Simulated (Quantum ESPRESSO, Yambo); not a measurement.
Two runs on TlBr (Pm-3m).

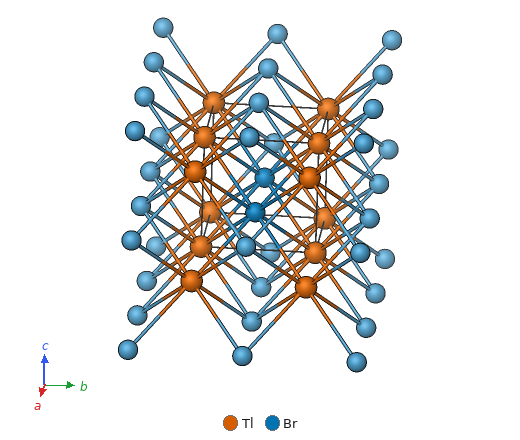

The structure (thallium orange, bromine blue). 2×1×1 cells are drawn. Some periodic images of atoms are drawn too.

```xyz
2
Lattice="3.9800 0.0000 0.0000 0.0000 3.9800 0.0000 0.0000 0.0000 3.9800" Properties=species:S:1:pos:R:3 pbc="T T T"
Tl    0.0000    0.0000    0.0000
Br    1.9900    1.9900    1.9900
```

The cell and positions come from the Crystallography Open Database and are kept as given unless a step says otherwise. Spin-orbit coupling is left out unless a run names it.

The first (Yambo, G0W0 on PBE, norm-conserving files, 4×4×4 mesh, 111 bands, screening to 149.7 eV, Godby-Needs plasmon pole) moved the gap on the mesh from 1.86 eV to 3.39 eV.

Question: What gap does the second give (Yambo, evGW on PBE, norm-conserving files, 4×4×4 mesh, 111 bands, screening to 149.7 eV, Godby-Needs plasmon pole, carried to self-consistency)?

4.01 eV, that is +0.61 eV from the first. Updating W too weakens the screening and widens the gap further.

The 4×4×4 mesh is coarse for this cell, which bears on the long-range parts of exchange and screening.

Where an edge is built on 6p states of lead, bismuth or thallium, scalar-relativistic gaps usually stand too wide, by a few tenths to over one eV.

Measured cost of this study's runs, whether or not they are used above (PBE, TlBr, 2 atoms, cutoff 76 Ry), all on 4 MPI ranks of Intel Xeon 6975P-C (Granite Rapids), shared host:

| program | run | k-mesh | bands | runs | wall time |
| --- | --- | --- | --- | --- | --- |
| Quantum ESPRESSO's pw.x | SCF | 6×6×6 | – | 1 | 6.8 s |
| Quantum ESPRESSO's pw.x | states at fixed density | 4×4×4 | 111 | 1 | 6.6 s |

Each time is that of one step. Some steps read the files of earlier runs, which need not all be listed here.

[Paths, hosts, dates, memory and timing lines, banners, echoed tables and standing remarks are left out of the program output.]

[Logs are printed without paths, hosts, clocks, repeated set-up lines and the standing remarks that a program may print on its own settings, such as how far it seeks lower states.]

[Runs of the session that timed out or met a known fault of the program may be left out.]

[Hosts, paths, dates, database ids (printed as entryN), source tags and the programs' standing remarks are cut or masked in the printed files.]

[This study's Quantum ESPRESSO runs used version 7.5.]
